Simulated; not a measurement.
Single-point calculation of CH$_{7}$ClOSi

The run: single-point calculation of CH$_{7}$ClOSi. Method and program: RKS PBE0-D4/def2-TZVPP.

The geometry is a transition state. The reaction was set up to form Si1–O7 and Cl2–H6 and to break Si1–Cl2 and H6–O7 (atoms counted from 1 in the order of the input); sticks are drawn by distance alone. The geometry comes from this level: PBE0-D4/def2-TZVP.

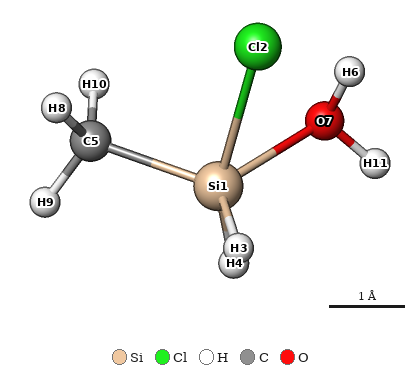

*The input geometry (ball-and-stick view, seen at a tilt; atoms are numbered from 1 in the order of the input).*

**Input**
```yaml
crystal:
  periodic: [false, false, false]
  atoms:
    - {symbol: Si, position_ang: [-0.287963, -0.053076, -0.504731]}
    - {symbol: Cl, position_ang: [2.014448, 0.377461, -0.813521]}
    - {symbol: H, position_ang: [-0.350415, -0.365226, -1.951905]}
    - {symbol: H, position_ang: [-1.745117, 0.286901, -0.254338]}
    - {symbol: C, position_ang: [0.021200, -1.396338, 0.741211]}
    - {symbol: H, position_ang: [0.870835, 1.981301, -0.200305]}
    - {symbol: O, position_ang: [-0.039513, 1.751962, 0.105631]}
    - {symbol: H, position_ang: [0.867806, -2.019723, 0.456363]}
    - {symbol: H, position_ang: [-0.877884, -2.006471, 0.858356]}
    - {symbol: H, position_ang: [0.248313, -0.942535, 1.710026]}
    - {symbol: H, position_ang: [-0.721710, 2.385845, -0.146788]}
basis:
  gaussian: {orbitals: def2-TZVPP}
hamiltonian: {xc: pbe0, dispersion: d4}
output: {orbitals: {seedname: orbitals}}
```

Machine: 4 threads of Arm Neoverse V1, 23 GiB of memory available, shared host.

Run as:
```bash
dft run in.yaml --threads 4 --pin off --events-out ev --progress --plain --max-ram 9574MiB
```

**Output**
```
Functional definition: PBE0
  name "PBE0"
  cite "Adamo & Barone, J. Chem. Phys. 110, 6158 (1999) doi:10.1063/1.478522"
  cite "Perdew, Burke & Ernzerhof, Phys. Rev. Lett. 77, 3865 (1996) doi:10.1103/PhysRevLett.77.3865"
  parent pbe
  parameter a = 0.25
  parameter kappa = 0.804
  parameter beta = 0.06672455060314922
  exchange = (1 - a)*pbe_x(kappa = kappa, mu = beta*pi^2/3) + a*exact_x
  correlation = pbe_c(beta = beta)
1360 factors; their error is unknown
mean field evaluation 1: about -23582.7075 eV, gradient 6.3e1 eV
mean field evaluation 2: about -23578.3921 eV, gradient 7.6e1 eV
mean field evaluation 4: about -23590.2579 eV, gradient 3.7e0 eV
mean field evaluation 8: about -23590.2859 eV, gradient 3.6e-2 eV
mean field evaluation 16: about -23590.3344 eV, gradient 3.3e-5 eV
mean field -23590.33440342 eV, -866.9287992229 hartree, gradient 3.3e-5 eV, S^2 0.000000; 0 other end points of the search recorded, 0 dependent functions left out
reference -23590.33443411 eV, -866.9288003504 hartree; 26, 26 occupied and 218, 218 virtual orbitals, 1360 factors
Total energy: -23590.52445398 eV, -866.9357834519 hartree
```

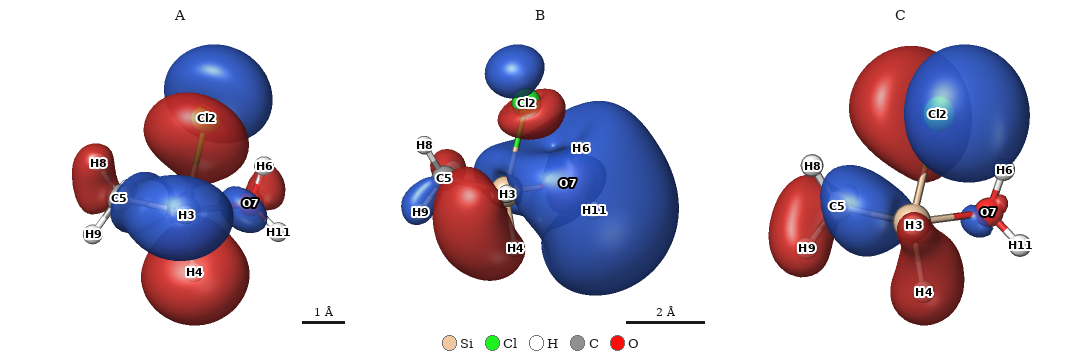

*Three frontier orbitals at ±0.06 Å⁻³ᐟ² (red and blue are the two phases).*

C is the HOMO−1 (−7.86 eV). A is the HOMO (−7.55 eV). Its weight (Hirshfeld) is mainly on Cl2 (45 %), Si1 (20 %), H4 (15 %) and H3 (10 %). B is the LUMO (−0.27 eV). Its weight (Hirshfeld) is mainly on H11 (35 %), Si1 (20 %), O7 (15 %) and H6 (10 %). The HOMO–LUMO gap is 7.28 eV between the orbital energies.

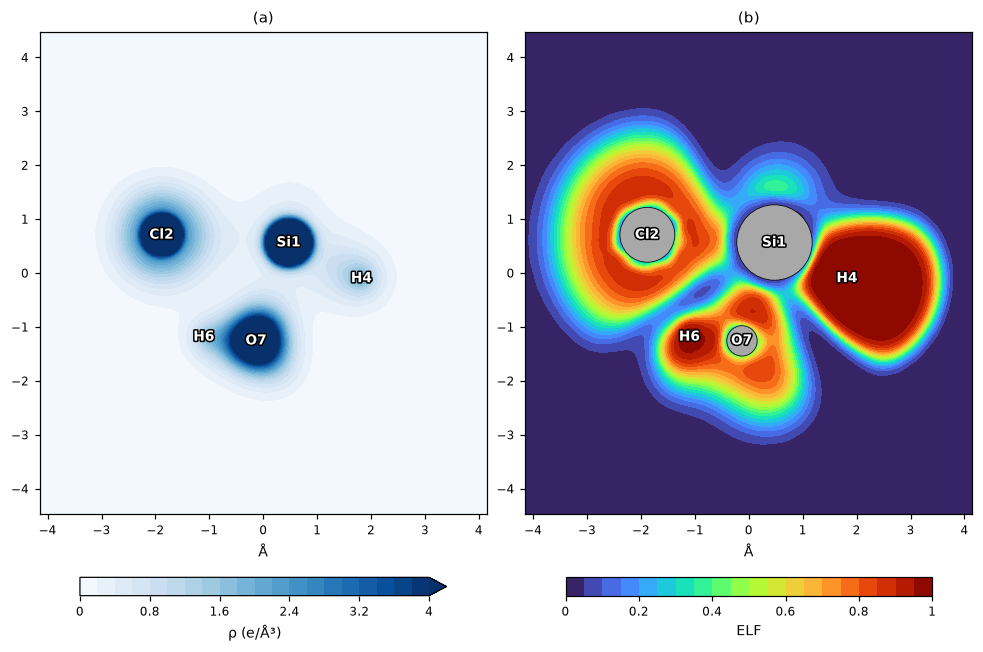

*(a) total electron density; (b) electron localisation function on the plane of atoms Cl2, Si1 and O7. Grey discs, where drawn, cover atomic cores.*

The section cuts through Si, Cl, H and O sites. Si–O (1.92 Å): ρ is about 0.62 e/Å³ halfway; the ELF peaks at about 0.90 between the atoms, which marks a polar covalent bond.

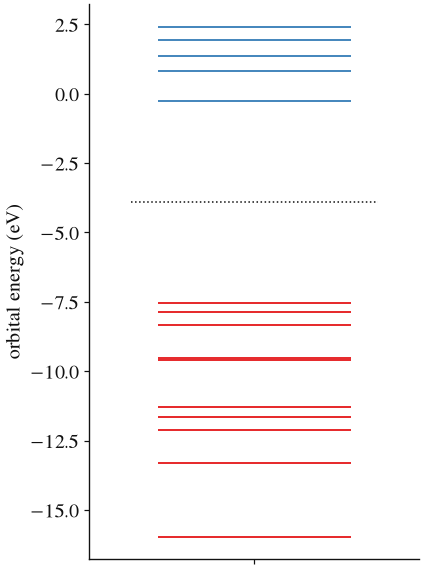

*Orbital energies near the frontier; the dotted line parts filled from empty levels, and levels within 0.02 eV of each other stand side by side.*

Highest filled −7.55 eV, lowest empty −0.27 eV, 7.28 eV apart.

**Results in brief**

```tsv
quantity	value
outcome	converged
total energy	−23590.5245 eV
mean-field energy	−23590.3344 eV
dispersion energy	−0.1900 eV
SCF solution under orbital rotations	stable
HOMO	−7.55 eV
LUMO	−0.27 eV
wall time	3.2 s (CPU time 12 s)
peak memory	0.59 GiB
```
